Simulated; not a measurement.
## SnO$_{2}$: 5 runs along one coordinate

System: SnO$_{2}$ (P6₃/mmc, 6 atoms in the cell).
Method: DFT LDA+D3(BJ), scalar-relativistic, plane waves, PAW, no spin polarisation.

The 5 runs differ only in the geometry, by a shift of atoms along one path in a fixed cell. The shift s is measured from run 3: O4 moves along the Cartesian direction (0.00, 0.00, 1.00), and O3, O5 and O6 with it in fixed proportion. The structure derives from a Materials Project entry.

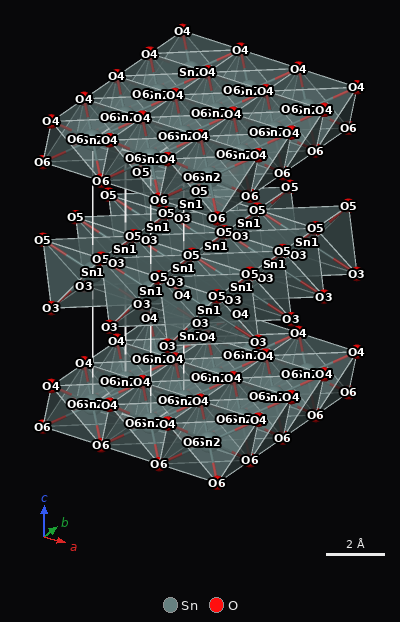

Figure 1. The structure of run 3 (polyhedral view of the cell of the calculation, repeated 2 × 3 × 1, seen slightly off an axis; polyhedra are completed across the faces of the cell; atoms are numbered from 1 in the order of the input).

## Input of run 3
```yaml
crystal:
  lattice:
    - [3.1835104569, 0.0, 0.0]
    - [-1.5917552285, 2.7570009289, 0.0]
    - [0.0, 0.0, 9.4782656834]
  atoms:
    - { symbol: Sn, position: [0.0, 0.0, 0.5] }
    - { symbol: Sn, position: [0.0, 0.0, 0.0] }
    - { symbol: O, position: [0.6666666667, 0.3333333333, 0.3970883154] }
    - { symbol: O, position: [0.6666666667, 0.3333333333, 0.1029116846] }
    - { symbol: O, position: [0.3333333333, 0.6666666667, 0.6029116846] }
    - { symbol: O, position: [0.3333333333, 0.6666666667, 0.8970883154] }
basis:
  ecutwfc: 520.0
kpoints:
  mp_grid: { grid: [12, 12, 4] }
hamiltonian:
  xc: lda
  pseudopotentials: { kind: paw }
  dispersion: d3bj
scf:
  occupations: { method: gaussian, width: 0.05 }
output:
  forces: true
  stress: true
  eigenvalues: true
```

Command:
```bash
dft run input.yaml --threads 1 --pin off --max-ram 2048MiB --backend cpu --events-out ev --progress --plain --runs-dir out
```

Run 2 differs from it as follows:
```diff
-    - { symbol: O, position: [0.6666666667, 0.3333333333, 0.3970883154] }
-    - { symbol: O, position: [0.6666666667, 0.3333333333, 0.1029116846] }
-    - { symbol: O, position: [0.3333333333, 0.6666666667, 0.6029116846] }
-    - { symbol: O, position: [0.3333333333, 0.6666666667, 0.8970883154] }
+    - { symbol: O, position: [0.6666666667, 0.3333333333, 0.4142892122] }
+    - { symbol: O, position: [0.6666666667, 0.3333333333, 0.0857107878] }
+    - { symbol: O, position: [0.3333333333, 0.6666666667, 0.5857107878] }
+    - { symbol: O, position: [0.3333333333, 0.6666666667, 0.9142892122] }
```

## Results, with one run withheld

```csv
run,shift s of O4 (Å),"free energy per atom, from the lowest run given (meV)",pressure (GPa),gap on the mesh (eV),force along the path (eV/Å)
1,−0.2446,329.68,26.70,2.26,16.569
2,−0.1630,?,?,?,?
3,0.0000,0.00,−1.72,1.78,0.078
4,0.0815,32.18,−8.24,1.46,−4.764
5,0.2446,285.00,−16.70,0.59,−13.700
```

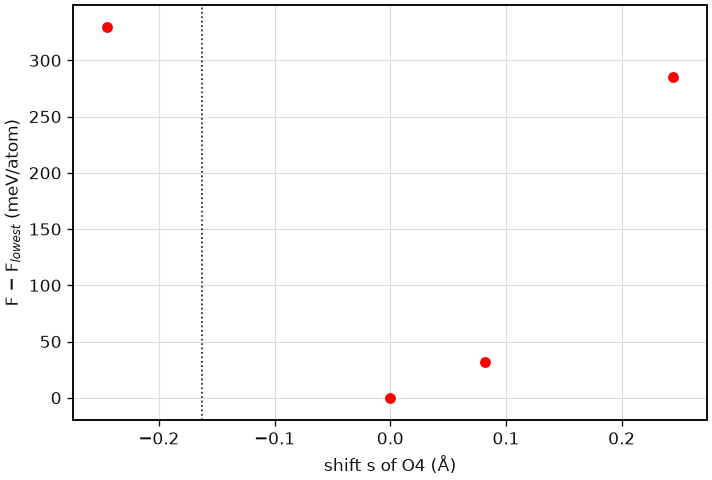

Figure 2. Free energy per atom of the runs given; the dotted line marks run 2.

What should run 2 give?

A quadratic polynomial in the coordinate, fitted to the 4 runs given, misses them by at most 2.97 meV per atom. With x = s − 0.0204, it reads F = 2.9401 + 118.59 x + 5095.6 x² (meV per atom). At run 2 it gives 152.58 meV per atom, and the run itself gives 144.23. The slope of the fit gives a force −dF/ds of 10.503 eV/Å along the path (summed over the atoms that move), and the printed forces give 10.768 eV/Å. The fit has its minimum at s = 0.0088 Å. So low a polynomial doesn't follow these energies more closely. The gap on the mesh goes, without turning, from 2.26 eV in run 1 to 0.59 eV in run 5; run 2 has 2.19 eV. These are gaps of this functional on this mesh, which can miss the band edges; they aren't the measured gap.

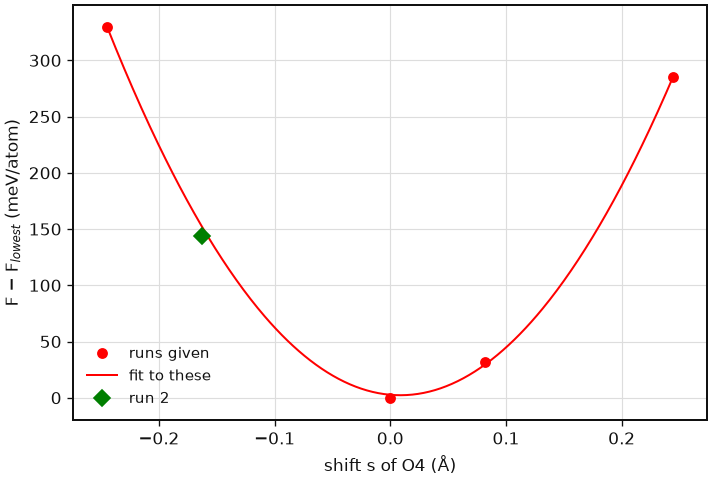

Figure 3. The fit and the withheld run.

## Output, shortened to warnings, some set-up lines, iterations and results (run 2)
```
Warning: the engine holds no damping parameters fitted to this dispersion correction and functional, so the run takes those fitted to pbe (hamiltonian.dispersion, under Limitations)
Basis set: ecut = 520 eV, 2225 PW (Γ)
Symmetry: 24 space group operations
k-points: 57 of 576
Initial density: superposition of atomic densities (neutral atoms: chi_scale 0, normalization atom), corrected by the library's trained network
[...]
SCF iter   1: F=—  HF=-13979.238883 eV  |F-HF|=—  |Δ(HF+E_count)|=         —  Δρ=1.54e-2  dr2=1.66e-1  ethr=1.77e-3  ⟨swp⟩=6.9  Hψ=8489  notcnv=0
SCF iter   2: F=—  HF=-13979.190382 eV  |F-HF|=—  |Δ(HF+E_count)|=   4.85e-2  Δρ=4.34e-3  dr2=6.46e-3  ethr=3.20e-4  ⟨swp⟩=2.1  Hψ=3178  notcnv=0  defer=103
SCF iter   3: F=—  HF=-13979.188026 eV  |F-HF|=—  |Δ(HF+E_count)|=   2.36e-3  Δρ=1.70e-3  dr2=1.60e-3  ethr=1.24e-5  ⟨swp⟩=2.0  Hψ=3234  notcnv=0  defer=46
SCF iter   4: F=—  HF=-13979.187573 eV  |F-HF|=—  |Δ(HF+E_count)|=   4.53e-4  Δρ=3.85e-4  dr2=1.19e-4  ethr=3.08e-6  ⟨swp⟩=1.9  Hψ=2692  notcnv=0  defer=46
SCF iter   5: F=—  HF=-13979.187569 eV  |F-HF|=—  |Δ(HF+E_count)|=   4.01e-6  Δρ=8.86e-5  dr2=7.69e-6  ethr=2.29e-7  ⟨swp⟩=2.4  Hψ=2422  notcnv=0  defer=46
SCF iter   6: F=—  HF=-13979.187573 eV  |F-HF|=—  |Δ(HF+E_count)|=   3.85e-6  Δρ=1.56e-5  dr2=1.45e-7  ethr=1.48e-8  ⟨swp⟩=2.0  Hψ=2239  notcnv=0  defer=46
SCF iter   7: F=-13979.187573 eV  HF=-13979.187573 eV  |F-HF|=4.69e-9  |Δ(HF+E_count)|=   9.02e-8  Δρ=2.50e-6  dr2=4.89e-9  ethr=1.92e-10  ⟨swp⟩=9.5  Hψ=8242  notcnv=0
SCF 1 converged in 7 iterations: F = -13979.187573 eV  dr2 = 4.89e-9
SCF converged after 7 iterations
Free energy (F): -13979.187573 eV
Harris-Foulkes:  -13979.187573 eV  (|F-HF|=4.69e-9)
Internal energy: -13979.187573 eV  (E = F + TS)
E sigma→0 (E₀):  -13979.187573 eV
Fermi energy:    7.715167 eV
--- Per-component energies (eV) ---
  E_band       = -252.856079
  E_kinetic    = 1092.210541
  E_local      = -4475.214762  (includes V_loc(G=0)·N_el)
  E_nonlocal   = 153.404615
  E_hartree    = 2220.561781
  E_xc         = -1044.966566
  E_vxc        = -568.082834  (∫ρ·V_xc dr)
  E_paw        = -8604.136687  (= ΣΔE_a)
  E_vpaw       = -896.301640  (= ΣTr[D̂ρ^β])
  E_aug_tail   = 0.003150  (compensation charges beyond the density's cutoff)
  E_ewald      = -3321.183219
  E_disp       = -1.103908  (pairwise vdW)
  E_core_change = 1.237482  (= ΣΔE_core)
  E_smearing   = -0.000000  (= −TS)
  E_closure    = 0.000000  (closes the sum)
  Σ components = -13979.187573   (vs F -13979.187573, Δ=0.00e0)
--- Forces (eV/Å), atoms counted from 1 ---
  atom   1  Sn    -0.00000000    -0.00000000     0.00000000
  atom   2  Sn     0.00000000    -0.00000000    -0.00000000
  atom   3  O     -0.00000000     0.00000000    -2.69191517
  atom   4  O      0.00000000    -0.00000000     2.69191517
  atom   5  O      0.00000000    -0.00000000     2.69191517
  atom   6  O     -0.00000000     0.00000000    -2.69191517
  max |Σ_I F_I| component: 1.58e-30 eV/Å
--- Stress (GPa, compression-positive) ---
       15.947612       0.000000       0.000000
        0.000000      15.947612      -0.000000
        0.000000      -0.000000      15.343517
  P = ⅓ Tr σ = 15.7462 GPa (157.462 kbar)
```

Notes on the run: the dispersion correction has no parameters fitted for this combination and takes those fitted for PBE.

Timing: 5 timed runs behind this (LDA+D3(BJ) single point; inputs of 6 atoms) took 20 to 21 s of wall time each (median 20 s), on one thread of Arm Neoverse N1. The hosts were shared, so the times are rough. The program was a development build.
